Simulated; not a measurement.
# How the lattice of ScCd takes up heat

ScCd (space group Pm3̄m, No. 221); a = 3.485 Å. The phonons behind the curve were computed with PBEsol by linear response on a 4 × 4 × 4 mesh of wavevectors (a plane-wave cutoff of 420 eV and 12 × 12 × 12 k-points), at the computed lattice constants.

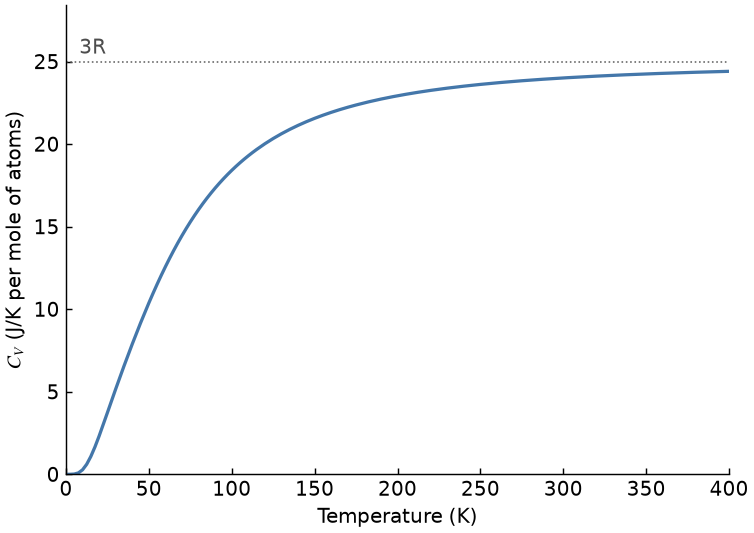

At 300 K the heat capacity is 24.0 J/K per mole of atoms, 96 % of the classical 3R = 24.9. Half of 3R is reached at 59 K and 90 % at 178 K. The highest phonon frequency is 220 cm⁻¹, which corresponds to 316 K: far below that temperature the stiffest modes are hardly excited. The calculation is harmonic and at constant volume, so a measured heat capacity at constant pressure lies somewhat higher at high temperature.

The run says nothing on whether this crystal structure is the stable one.

Measured cost: 6.3 min on 4 threads of Arm Neoverse V1, shared host (DFPT phonons, PBEsol, ScCd, 2 atoms, k-mesh 12×12×12, cutoff 420 eV, q-mesh 4×4×4).
